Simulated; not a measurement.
# Surface and inner atoms of K: density of states

A free-standing slab of K with (311) faces, 18 atomic layers thick. Computed with LDA (a plane-wave cutoff of 420 eV and 8 × 8 × 1 k-points). Curves are smoothed (Gaussian, σ = 0.15 eV).

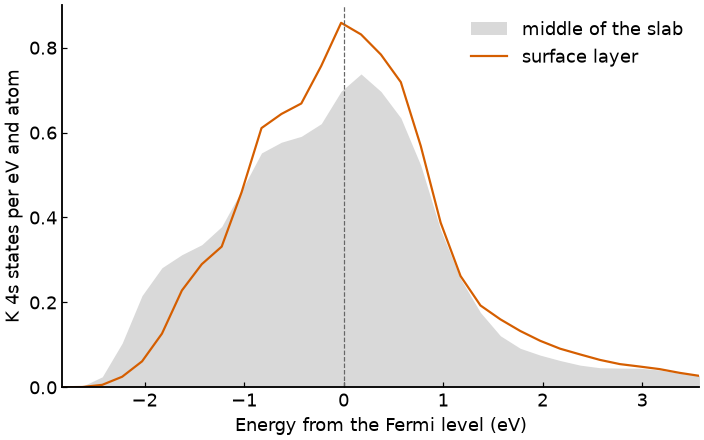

In the range drawn the filled K 4s states of a surface atom lie at −0.72 eV on average, those of an atom in the middle of the slab at −0.90 eV. At the Fermi level the surface atom has 0.85 K 4s states per eV, the inner one 0.70.

So thin a slab has no true bulk in its middle.

Run time: 9.5 min on 4 threads of Arm Neoverse V1, shared host (SCF, states at listed k-points and DOS, LDA, K, 18 atoms, k-mesh 8×8×1, cutoff 420 eV).
